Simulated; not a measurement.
**Se_Br (0) in a 40-atom cell of CsCaBr3 (Pm-3m)**

Aim: the structure, spin and electronic states of Se_Br in CsCaBr3 (Pm-3m) with charge 0. The model is a cell of 40 host atoms with 1 Br taken out and 1 Se put in.

Program: an electronic-structure code. Level of theory: plane-wave PAW DFT, PBEsol; relaxation and single points of a defect supercell. Results are calculated unless marked as measured.

## 1. Set-up

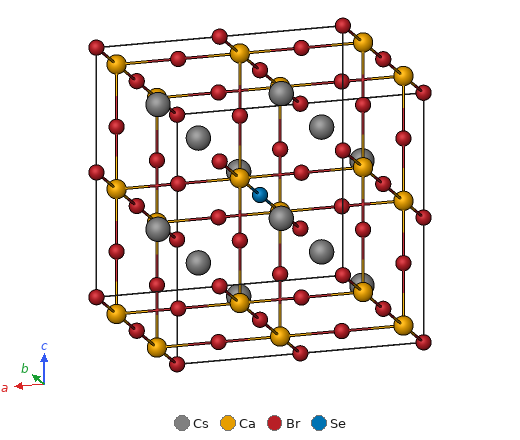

The starting structure, seen from a free direction (caesium grey, calcium orange, bromine red, selenium blue). Some periodic images of atoms are drawn too.

The cell holds 40 atoms: 8 Cs, 8 Ca, 23 Br and 1 Se. Cell: a = 11.275 Å, b = 11.275 Å, c = 11.275 Å, α = 90.0°, β = 90.0°, γ = 90.0°. It derives from CsCaBr3 (space group Pm-3m). Nearest the centre at fractional (0.250, 0.500, 0.250): Se13 at 0.00 Å, Ca2 at 2.82 Å, Ca12 at 2.82 Å, Br4 at 3.99 Å, Br10 at 3.99 Å, Cs11 at 3.99 Å, Br5 at 3.99 Å, Br15 at 3.99 Å.

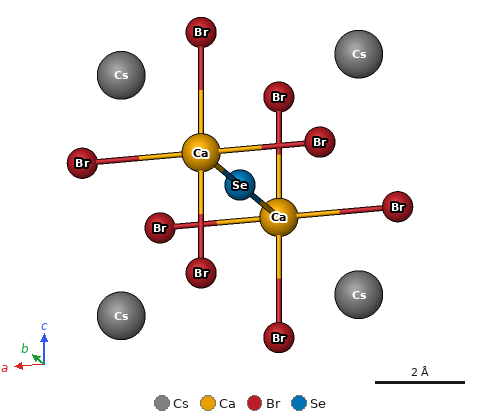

The atoms within 5 Å of the centre.

The host's dielectric constants go in as inputs: 3.15 for the electrons alone, 14.79 with the ions, computed on the host (DFPT, PBEsol).

The cell's shortest repeat is 11.3 Å.

The total moment is held at 1 μB.

## 2. Relaxing the atoms, PBEsol

Random displacements of about 0.05 Å break the site symmetry at the start, so that the relaxation can reach a distorted minimum if there is one. Forces are taken at one point at (¼, ¼, ¼). The electron count is odd, so at least one spin is unpaired; this run locks the moment at 1 μB.

The input, q0_M1.relax/input.yaml:

```yaml
crystal:
  lattice:
    - [11.27549481, 0.0, 0.0]
    - [0.0, 11.27549481, 0.0]
    - [0.0, 0.0, 11.27549481]
  atoms:
    - { symbol: Cs, position: [0.0, 0.0, 0.0] }
    - { symbol: Ca, position: [0.25, 0.25, 0.25] }
    - { symbol: Br, position: [0.25, 0.0, 0.25] }
    - { symbol: Br, position: [0.0, 0.25, 0.25] }
    - { symbol: Br, position: [0.25, 0.25, 0.0] }
    - { symbol: Cs, position: [0.0, 0.0, 0.5] }
    - { symbol: Ca, position: [0.25, 0.25, 0.75] }
    - { symbol: Br, position: [0.25, 0.0, 0.75] }
    - { symbol: Br, position: [0.0, 0.25, 0.75] }
    - { symbol: Br, position: [0.25, 0.25, 0.5] }
    - { symbol: Cs, position: [0.0, 0.5, 0.0] }
    - { symbol: Ca, position: [0.25, 0.75, 0.25] }
    - { symbol: Se, position: [0.25, 0.5, 0.25] }
    - { symbol: Br, position: [0.0, 0.75, 0.25] }
    - { symbol: Br, position: [0.25, 0.75, 0.0] }
    - { symbol: Cs, position: [0.0, 0.5, 0.5] }
    - { symbol: Ca, position: [0.25, 0.75, 0.75] }
    - { symbol: Br, position: [0.25, 0.5, 0.75] }
    - { symbol: Br, position: [0.0, 0.75, 0.75] }
    - { symbol: Br, position: [0.25, 0.75, 0.5] }
    - { symbol: Cs, position: [0.5, 0.0, 0.0] }
    - { symbol: Ca, position: [0.75, 0.25, 0.25] }
    - { symbol: Br, position: [0.75, 0.0, 0.25] }
    - { symbol: Br, position: [0.5, 0.25, 0.25] }
    - { symbol: Br, position: [0.75, 0.25, 0.0] }
    - { symbol: Cs, position: [0.5, 0.0, 0.5] }
    - { symbol: Ca, position: [0.75, 0.25, 0.75] }
    - { symbol: Br, position: [0.75, 0.0, 0.75] }
    - { symbol: Br, position: [0.5, 0.25, 0.75] }
    - { symbol: Br, position: [0.75, 0.25, 0.5] }
    - { symbol: Cs, position: [0.5, 0.5, 0.0] }
    - { symbol: Ca, position: [0.75, 0.75, 0.25] }
    - { symbol: Br, position: [0.75, 0.5, 0.25] }
    - { symbol: Br, position: [0.5, 0.75, 0.25] }
    - { symbol: Br, position: [0.75, 0.75, 0.0] }
    - { symbol: Cs, position: [0.5, 0.5, 0.5] }
    - { symbol: Ca, position: [0.75, 0.75, 0.75] }
    - { symbol: Br, position: [0.75, 0.5, 0.75] }
    - { symbol: Br, position: [0.5, 0.75, 0.75] }
    - { symbol: Br, position: [0.75, 0.75, 0.5] }
  host:
    repeats: [2, 2, 2]
    atoms:
      - { symbol: Cs, position: [0.0, 0.0, 0.0] }
      - { symbol: Ca, position: [0.5, 0.5, 0.5] }
      - { symbol: Br, position: [0.5, 0.0, 0.5] }
      - { symbol: Br, position: [0.0, 0.5, 0.5] }
      - { symbol: Br, position: [0.5, 0.5, 0.0] }
basis:
  ecutwfc: 420
  xc_grid: 2
hamiltonian:
  xc: pbesol
kpoints:
  mp_grid: { grid: [1, 1, 1], shift: [0.25, 0.25, 0.25] }
magnetization:
  spin_polarized: true
  initial_magnetization: 1
  spin_locking: { lock_magnetization: hard }
scf:
  occupations: { method: fixed }
  max_iter: 100
output:
  forces: true
  charged_corrections:
    epsilon: 3.15
    static_epsilon: 14.79
    defect_position: [0.25, 0.5, 0.25]
relax:
  f_tol: 0.02
  max_steps: 80
  random_displacement: { amplitude: 0.05, seed: 6271 }
checkpoint:
  write: "../q0_M1.relax.run"
  compress: false
  write_wavefunctions: true
  write_every: 100000
```

The run is started by

```sh
> dft run input.yaml --threads 4 --pin off --max-ram 6594MiB --backend cpu --events-out ev --progress --plain --runs-dir out
```

Numbers of over 12 decimals in the logs are rounded to 6 here.

Output:

```text
[... repeated set-up lines and file paths are left out, and long positions are rounded to six places ...]
Engine: dft, aarch64-unknown-linux-gnu
Pseudopotentials: kind: paw
Pseudopotential: Cs, paw, valence charge 9, recommended cutoff 420 eV (normal), Cs.paw
Pseudopotential: Ca, paw, valence charge 10, recommended cutoff 420 eV (normal), Ca.paw
Pseudopotential: Br, paw, valence charge 7, recommended cutoff 420 eV (normal), Br.paw
Pseudopotential: Se, paw, valence charge 16, recommended cutoff 420 eV (normal), Se.paw
Functional definition: PBEsol
  exchange = pbesol_x
  correlation = pbesol_c
Crystal: 40 atoms, lattice volume = 1433.530 Å³
Basis set: ecut = 420 eV, 28113 PW (Γ), exchange–correlation on 160×160×160 points (8 copies of the dense FFT grid, shifted against one another)
Bands: 205, of which v1, the nominal top of the filled ones, is band 165 counted from 1 (164 counted from 0)
Symmetry: 1 space group operations
k-points: 1
Non-local potential: Cs, projectors of the file, l = 0: 3, l = 1: 2, l = 2: 2, l = 3: 2
Non-local potential: Ca, projectors of the file, l = 0: 3, l = 1: 2, l = 2: 2
Non-local potential: Br, projectors of the file, l = 0: 2, l = 1: 2, l = 2: 2
Non-local potential: Se, projectors of the file, l = 0: 2, l = 1: 2, l = 2: 3, l = 3: 1
PAW form: soft (Blöchl's): semilocal exchange-correlation on the pseudo side does not see the compensation charge
PAW frozen core: Cs, regenerated for the run's functional, and the local potential with it (the file was generated under x = pbe(κ = 0.804, μ = 0.219515), c = pbe(β = 0.066725))
PAW frozen core: Ca, regenerated for the run's functional, and the local potential with it (the file was generated under x = pbe(κ = 0.804, μ = 0.219515), c = pbe(β = 0.066725))
PAW frozen core: Br, regenerated for the run's functional, and the local potential with it (the file was generated under x = pbe(κ = 0.804, μ = 0.219515), c = pbe(β = 0.066725))
PAW frozen core: Se, regenerated for the run's functional, and the local potential with it (the file was generated under x = pbe(κ = 0.804, μ = 0.219515), c = pbe(β = 0.066725))
PAW one-centre angular grid: Cs, 194 points (default); XC on 64 Gauss nodes
PAW one-centre angular grid: Ca, 110 points (default); XC on 64 Gauss nodes
PAW one-centre angular grid: Br, 110 points (default); XC on 64 Gauss nodes
PAW one-centre angular grid: Se, 590 points (default); XC on 64 Gauss nodes
Initial density: superposition of atomic densities (chi_scale 0.1, normalization cell, long waves kept (reshape's long-wave potential 0.03 eV rms))
Starting moments: Σ|m| = 1 μB on 40 of 40 sites
Initial wavefunctions: pseudopotential atomic-orbital guess
Functional: x = pbesol(κ = 0.804, μ = 0.123457), c = pbesol(β = 0.046)
SCF iter   1: F=—  HF=-127492.662208 eV  |F-HF|=—  |Δ(HF+E_count)|=         —  Δρ=2.01e-2 (↑1.91e-2 ↓2.01e-2)  dr2=4.69e1  dr2_m=4.31e-2  M=1.000 μB ∫|m|=1.038 μB  β_m=0.30  ethr=3.10e-3  ⟨swp⟩=10.5  Hψ=2019  notcnv=0  defer=80
preconditioner: auto → Resta (q_TF=auto, 2.135 Å⁻¹)  ε∞=3.3  [insulator: Δε(μ)=0.017 eV  Ē_g=9.982 eV  n_scr=250 (ndim 8)  ℏωp=15.2 eV  f_vac=0.000  ε∞_Penn≈3.3]
spin=Collinear: Resta preconditioning applied to the charge; magnetization (m = ρ↑ − ρ↓) channel mixes plain (no charge-response kernel on spin).
SCF iter   2: F=—  HF=-127481.138259 eV  |F-HF|=—  |Δ(HF+E_count)|=    1.15e1  Δρ=1.13e-2 (↑1.00e-2 ↓1.13e-2)  dr2=1.38e1  dr2_m=9.65e-2  M=1.000 μB ∫|m|=1.064 μB  β_m=0.46  ethr=3.10e-3  ⟨swp⟩=8.0  Hψ=1260  notcnv=0  defer=73
SCF iter   3: F=—  HF=-127476.242116 eV  |F-HF|=—  |Δ(HF+E_count)|=    4.90e0  Δρ=6.89e-3 (↑3.19e-3 ↓6.89e-3)  dr2=1.93e0  dr2_m=1.21e-1  M=1.000 μB ∫|m|=1.076 μB  β_m=0.47  ethr=3.10e-3  ⟨swp⟩=7.0  Hψ=953  notcnv=0  defer=72
SCF iter   4: F=—  HF=-127475.922367 eV  |F-HF|=—  |Δ(HF+E_count)|=   3.20e-1  Δρ=3.74e-3 (↑2.00e-3 ↓3.74e-3)  dr2=5.29e-1  dr2_m=3.58e-2  M=1.000 μB ∫|m|=1.076 μB  β_m=0.52  ethr=5.87e-4  ⟨swp⟩=4.5  Hψ=653  notcnv=0  defer=79
SCF iter   5: F=—  HF=-127475.867119 eV  |F-HF|=—  |Δ(HF+E_count)|=   5.52e-2  Δρ=2.38e-3 (↑8.60e-4 ↓2.38e-3)  dr2=1.40e-1  dr2_m=1.70e-2  M=1.000 μB ∫|m|=1.083 μB  β_m=0.67  ethr=1.61e-4  ⟨swp⟩=4.0  Hψ=546  notcnv=0  defer=79
SCF iter   6: F=—  HF=-127475.886296 eV  |F-HF|=—  |Δ(HF+E_count)|=   1.92e-2  Δρ=1.40e-3 (↑2.95e-4 ↓1.40e-3)  dr2=4.26e-2  dr2_m=6.65e-3  M=1.000 μB ∫|m|=1.087 μB  β_m=0.74  ethr=4.25e-5  ⟨swp⟩=3.5  Hψ=777  notcnv=0  defer=79
SCF iter   7: F=—  HF=-127475.890943 eV  |F-HF|=—  |Δ(HF+E_count)|=   4.65e-3  Δρ=8.91e-4 (↑9.65e-5 ↓8.91e-4)  dr2=1.57e-2  dr2_m=2.78e-3  M=1.000 μB ∫|m|=1.089 μB  β_m=0.83  ethr=1.30e-5  ⟨swp⟩=4.0  Hψ=614  notcnv=0  defer=79
SCF iter   8: F=—  HF=-127475.892747 eV  |F-HF|=—  |Δ(HF+E_count)|=   1.80e-3  Δρ=5.10e-4 (↑4.13e-5 ↓5.10e-4)  dr2=5.06e-3  dr2_m=8.96e-4  M=1.000 μB ∫|m|=1.092 μB  β_m=0.85  ethr=4.77e-6  ⟨swp⟩=3.5  Hψ=682  notcnv=0  defer=79
SCF iter   9: F=—  HF=-127475.891282 eV  |F-HF|=—  |Δ(HF+E_count)|=   1.46e-3  Δρ=2.99e-4 (↑1.81e-5 ↓2.99e-4)  dr2=1.74e-3  dr2_m=3.03e-4  M=1.000 μB ∫|m|=1.094 μB  β_m=0.88  ethr=1.54e-6  ⟨swp⟩=4.5  Hψ=719  notcnv=0  defer=78
SCF iter  10: F=—  HF=-127475.891467 eV  |F-HF|=—  |Δ(HF+E_count)|=   1.85e-4  Δρ=1.01e-4 (↑1.06e-5 ↓1.01e-4)  dr2=1.92e-4  dr2_m=3.43e-5  M=1.000 μB ∫|m|=1.097 μB  β_m=0.94  ethr=5.30e-7  ⟨swp⟩=2.5  Hψ=682  notcnv=0  defer=77
SCF iter  11: F=—  HF=-127475.891505 eV  |F-HF|=—  |Δ(HF+E_count)|=   3.83e-5  Δρ=4.82e-5 (↑5.46e-6 ↓4.82e-5)  dr2=4.09e-5  dr2_m=8.13e-6  M=1.000 μB ∫|m|=1.098 μB  β_m=0.97  ethr=5.83e-8  ⟨swp⟩=2.5  Hψ=736  notcnv=0  defer=77
SCF iter  12: F=—  HF=-127475.891516 eV  |F-HF|=—  |Δ(HF+E_count)|=   1.02e-5  Δρ=5.17e-5 (↑4.26e-6 ↓5.17e-5)  dr2=4.60e-5  dr2_m=9.24e-6  M=1.000 μB ∫|m|=1.098 μB  β_m=0.69  ethr=1.24e-8  ⟨swp⟩=2.5  Hψ=670  notcnv=0  defer=77
SCF iter  13: F=-127475.891557 eV  HF=-127475.891552 eV  |F-HF|=5.30e-6  |Δ(HF+E_count)|=   3.62e-5  Δρ=4.71e-5 (↑7.19e-6 ↓4.71e-5)  dr2=3.90e-5  dr2_m=8.39e-6  M=1.000 μB ∫|m|=1.097 μB  β_m=0.38  ethr=1.24e-8  ⟨swp⟩=3.5  Hψ=780  notcnv=0  defer=77
SCF iter  14: F=-127475.891597 eV  HF=-127475.891594 eV  |F-HF|=2.91e-6  |Δ(HF+E_count)|=   4.17e-5  Δρ=4.18e-5 (↑9.58e-6 ↓4.18e-5)  dr2=3.09e-5  dr2_m=7.37e-6  M=1.000 μB ∫|m|=1.097 μB  β_m=0.90  ethr=1.18e-8  ⟨swp⟩=3.0  Hψ=771  notcnv=0  defer=77
SCF iter  15: F=-127475.891681 eV  HF=-127475.891686 eV  |F-HF|=4.71e-6  |Δ(HF+E_count)|=   9.21e-5  Δρ=6.83e-5 (↑6.74e-6 ↓6.83e-5)  dr2=8.02e-5  dr2_m=1.69e-5  M=1.000 μB ∫|m|=1.097 μB  β_m=0.73  ethr=9.39e-9  ⟨swp⟩=4.0  Hψ=943  notcnv=0  defer=77
[...]
iter 3 did not close the SCF: its close was put off for a magnetic moment that had not settled (scf_convergence_deferred on its scf_iter line)
SCF iter   3: F=-127476.098087 eV  HF=-127476.098087 eV  |F-HF|=2.21e-9  |Δ(HF+E_count)|=   6.26e-9  Δρ=5.56e-7 (↑1.92e-7 ↓5.56e-7)  dr2=8.56e-9  dr2_m=1.31e-9  M=1.000 μB ∫|m|=1.100 μB  β_m=0.74  ethr=7.83e-12  ⟨swp⟩=1.5  Hψ=1091  notcnv=0
SCF iter   4: F=-127476.098087 eV  HF=-127476.098087 eV  |F-HF|=1.16e-10  |Δ(HF+E_count)|=   5.06e-9  Δρ=1.08e-7 (↑4.65e-8 ↓1.08e-7)  dr2=2.82e-10  dr2_m=4.49e-11  M=1.000 μB ∫|m|=1.100 μB  ethr=2.60e-12  ⟨swp⟩=1.0  Hψ=1184  notcnv=0
SCF 5 converged in 4 iterations: F = -127476.098087 eV  dr2 = 2.82e-10
relax step   5: F+E_penalty+E_count = -127476.09808701 eV  Δ(F+E_penalty+E_count) = -3.616e-8 eV  max|allowed force component| = 1.943e-2 eV/Å  Δτ_max = 0.0000 Å  (4 SCF iters, accepted)
NSCF: frozen V_eff on 1 k-points
the band table was solved once a step of the walk had ended and its energy, with any forces and stress, was formed, with the checks that follow a solve (2226 applications of the Hamiltonian). They found nothing against the state; [...]
SCF converged after 4 iterations
Magnetization: 1.0000 μB (165.0000 up, 164.0000 down)
Absolute magnetization: 1.0755 μB (∫|ρ↑−ρ↓|, with the PAW one-centre terms)
Spin contamination: 0.0025 ħ² per cell (⟨S²⟩ above its minimum at these occupations)
Per-site moments (μB) at R_I (Å): [(9.707861038421056e-5, 1.608437), (-0.00265566, 1.160083), (-0.000137906, 1.160619), [... 37 left out ...]
Free energy (F): -127476.098087 eV
Harris-Foulkes:  -127476.098087 eV  (|F-HF|=1.16e-10)
Internal energy: -127476.098087 eV  (E = F + TS)
E sigma→0 (E₀):  -127476.098087 eV
Fermi energy:    3.297407 (↑ 3.047323, ↓ 3.297407) eV
--- Per-component energies (eV) ---
  E_band       = -2593.924790
  E_kinetic    = 6568.192108
  E_local      = -18319.910834  (includes V_loc(G=0)·N_el)
  E_nonlocal   = 1796.627704
  E_hartree    = 6491.630134
  E_xc         = -8604.994857
  E_vxc        = -4880.974238  (∫ρ·V_xc dr)
  E_paw        = -99093.989225  (= ΣΔE_a)
  E_vpaw       = -741.119076  (= ΣTr[D̂ρ^β])
  E_aug_tail   = -0.000646  (compensation charges beyond the density's cutoff)
  E_ewald      = -16318.886776
  E_core_change = 5.234303  (= ΣΔE_core)
  E_smearing   = -0.000000  (= −TS)
  E_closure    = 0.000000  (closes the sum)
  Σ components = -127476.098087   (vs F -127476.098087, Δ=0.00e0)
--- Forces (eV/Å), atoms counted from 1 ---
  atom   1  Cs    -0.00615479    -0.00253328     0.00107779
  atom   2  Ca     0.00347241     0.00155469     0.00016920
  atom   3  Br    -0.00024532     0.00204904    -0.00412550
  atom   4  Br     0.00560060    -0.00376119    -0.00228043
  atom   5  Br    -0.00124824     0.00123132     0.00054506
  atom   6  Cs    -0.00103279     0.00532990    -0.00535147
  atom   7  Ca     0.00512951    -0.00436024    -0.00614349
  atom   8  Br    -0.00290658    -0.00516958     0.00344133
  atom   9  Br     0.00472003     0.00126223    -0.00114807
  atom  10  Br     0.00120839     0.00123486     0.00379808
  atom  11  Cs     0.00086750    -0.00147201     0.00349159
  atom  12  Ca    -0.00231234     0.00575785     0.00659751
  atom  13  Se    -0.00580788    -0.00642273    -0.00969598
  atom  14  Br    -0.00293027     0.00348691    -0.00303946
  atom  15  Br     0.00113452    -0.00691862     0.00541926
  atom  16  Cs     0.00432376     0.00467395    -0.00252231
  atom  17  Ca    -0.00467460     0.01816758     0.00462054
  atom  18  Br     0.00634948    -0.00317804    -0.00288713
  atom  19  Br    -0.00590244    -0.00244450     0.00229256
  atom  20  Br     0.00011604    -0.00071162    -0.01254049
  atom  21  Cs     0.00460361     0.00062359    -0.00123662
  atom  22  Ca    -0.00555741     0.00819372     0.00046102
  atom  23  Br    -0.00263973     0.00254123     0.00186270
  atom  24  Br    -0.00165942    -0.00259985     0.00249481
  atom  25  Br    -0.00178636     0.00024077     0.00552459
  atom  26  Cs     0.01097232     0.00010359    -0.00400636
  atom  27  Ca    -0.00296021     0.00051698    -0.00103135
  atom  28  Br     0.00220636     0.00613614     0.00026184
  atom  29  Br    -0.00796674    -0.00196934     0.00019239
  atom  30  Br    -0.00068912    -0.00244356    -0.00316913
  atom  31  Cs    -0.00954249    -0.00433618     0.00396642
  atom  32  Ca    -0.00297651    -0.01943066    -0.00129994
  atom  33  Br     0.00142959     0.00218699     0.00083450
  atom  34  Br     0.00740126     0.00290723     0.00489904
  atom  35  Br    -0.00260158     0.00389443     0.00263897
  atom  36  Cs     0.00005029    -0.00027984     0.00425933
  atom  37  Ca     0.00084355    -0.01046815     0.00468490
  atom  38  Br    -0.00330091    -0.00089279    -0.00158181
  atom  39  Br     0.01143173     0.00377809     0.00176310
  atom  40  Br     0.00303549     0.00351851    -0.00323759
  max |Σ_I F_I| component: 2.59e-6 eV/Å
--- Band table (eV) ---
  k-point 0 ↑: bands = ["-42.9261", "-42.8369", "-42.8198", "-42.5442", [... 197 left out ...] "8.8677", "8.9167", "8.9556", "8.9609"]
  k-point 0 ↓: bands = ["-42.7720", "-42.7196", "-42.7026", "-42.5225", [... 197 left out ...] "8.8710", "8.9260", "8.9594", "8.9672"]
--- Relaxed structure (5 steps of the walk, 5 accepted, 0 SCFs on fresh bases) ---
  F+E_penalty+E_count = -127476.09808701 eV   max|allowed force component| = 1.943e-2 eV/Å
  atoms:
    - { symbol: Cs, position: [-0.003688, 0.001404, 0.001906] }
    - { symbol: Ca, position: [0.249732, 0.250106, 0.250111] }
    - { symbol: Br, position: [0.250696, 0.000574, 0.249790] }
    - { symbol: Br, position: [-0.001362, 0.242136, 0.250249] }
    - { symbol: Br, position: [0.250697, 0.266848, 0.001256] }
    - { symbol: Cs, position: [-0.004430, -0.000977, 0.498533] }
    - { symbol: Ca, position: [0.249657, 0.251934, 0.750570] }
    - { symbol: Br, position: [0.247805, 0.000666, 0.750665] }
    - { symbol: Br, position: [-0.000319, 0.250328, 0.750497] }
    - { symbol: Br, position: [0.249209, 0.263988, 0.499337] }
    - { symbol: Cs, position: [-0.002396, 0.501131, 0.002859] }
    - { symbol: Ca, position: [0.249669, 0.750986, 0.249871] }
    - { symbol: Se, position: [0.249943, 0.500638, 0.252195] }
    - { symbol: Br, position: [-0.001306, 0.759407, 0.248930] }
    - { symbol: Br, position: [0.250878, 0.735870, 0.000666] }
    - { symbol: Cs, position: [-0.005037, 0.499224, 0.499326] }
    - { symbol: Ca, position: [0.249559, 0.749020, 0.749706] }
    - { symbol: Br, position: [0.250738, 0.500577, 0.749156] }
    - { symbol: Br, position: [-0.000358, 0.751213, 0.750357] }
    - { symbol: Br, position: [0.247925, 0.737206, 0.499092] }
    - { symbol: Cs, position: [0.503226, 0.000757, 0.002729] }
    - { symbol: Ca, position: [0.749930, 0.250108, 0.249746] }
    - { symbol: Br, position: [0.749348, 0.000738, 0.248791] }
    - { symbol: Br, position: [0.501002, 0.243103, 0.249601] }
    - { symbol: Br, position: [0.750169, 0.251580, -0.000471] }
    - { symbol: Cs, position: [0.501203, 0.000819, 0.498186] }
    - { symbol: Ca, position: [0.749654, 0.250681, 0.749745] }
    - { symbol: Br, position: [0.751421, 0.000633, 0.750039] }
    - { symbol: Br, position: [0.499679, 0.246535, 0.749916] }
    - { symbol: Br, position: [0.749838, 0.250972, 0.499953] }
    - { symbol: Cs, position: [0.505573, 0.501520, -0.000149] }
    - { symbol: Ca, position: [0.749838, 0.751646, 0.249467] }
    - { symbol: Br, position: [0.750270, 0.500783, 0.249770] }
    - { symbol: Br, position: [0.500793, 0.757986, 0.249591] }
    - { symbol: Br, position: [0.749124, 0.749325, -0.000773] }
    - { symbol: Cs, position: [0.501634, 0.500897, 0.494185] }
    - { symbol: Ca, position: [0.749427, 0.750936, 0.749337] }
    - { symbol: Br, position: [0.748054, 0.500776, 0.749335] }
    - { symbol: Br, position: [0.499247, 0.754391, 0.748445] }
    - { symbol: Br, position: [0.749893, 0.750217, 0.499603] }
```

The job ended after 2.8 min (4 threads of Arm Neoverse V2, shared host; peak memory 3.2 GiB).

(Part 1 of 3 ends here.)

[Logs are printed without paths, hosts, clocks, repeated set-up lines and the standing remarks that a program may print on its own settings, such as how far it seeks lower states.]

[Hosts, paths, dates, database ids (printed as entryN), source tags and the programs' standing remarks are cut or masked in the printed files.]

[A defect's name tells the site on which it was built; relaxed atoms can leave that site.]

[For some hosts the program warned that the k-mesh of the response run may be too coarse for force constants and the static dielectric constant; such warnings are not shown here.]
